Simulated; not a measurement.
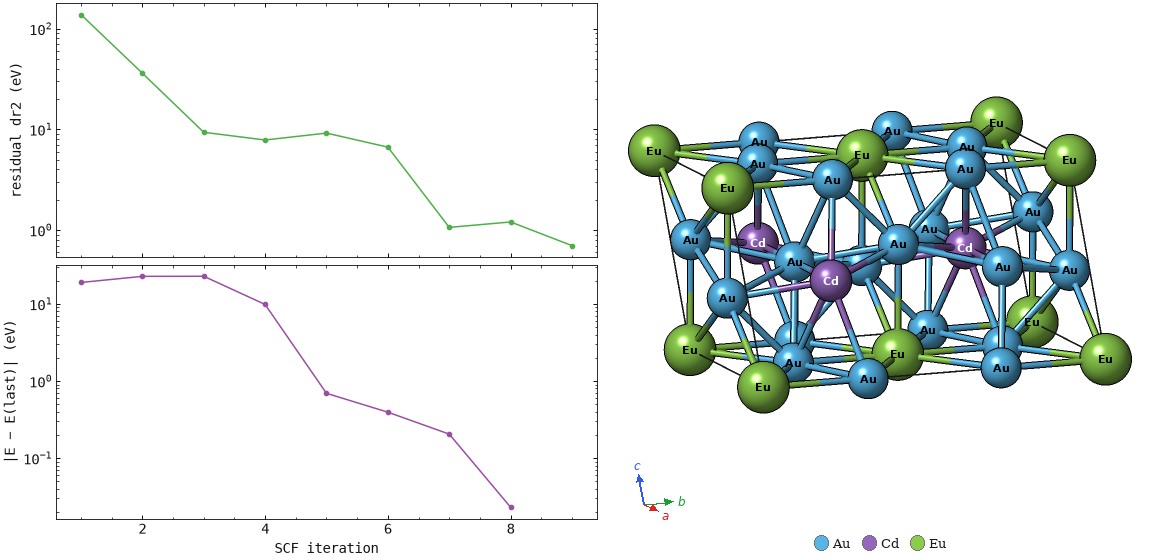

Beside the plot: the structure in its conventional cell.

The plot shows the SCF iterations of a calculation: density residual dr2, distance of the Harris–Foulkes energy from its last value. dr2 is the charge part; the magnetisation has a residual of its own.

The run: EuCdAu5 (C2, 28 atoms in the cell), by the program, DFT PBE, scalar-relativistic, plane waves, PAW; cutoff 420 eV, 4×4×4 k-mesh, Gaussian smearing of 0.05 eV, collinear spins.

Q: Did the calculation converge?

A: It did not finish: the time limit cut it off after 9 iterations. The residual goes from 140 at the first step to 0.7 at the last. From the first spectrum the program read the system as a metal and chose the Kerker preconditioner.

Run time: the PBE single point behind this (28 atoms in its input) was stopped at its time limit after 3.2 min of wall time on 8 threads of Arm Neoverse V2, with a peak memory of 10 GiB. The host was shared with other jobs. The program was a development build.
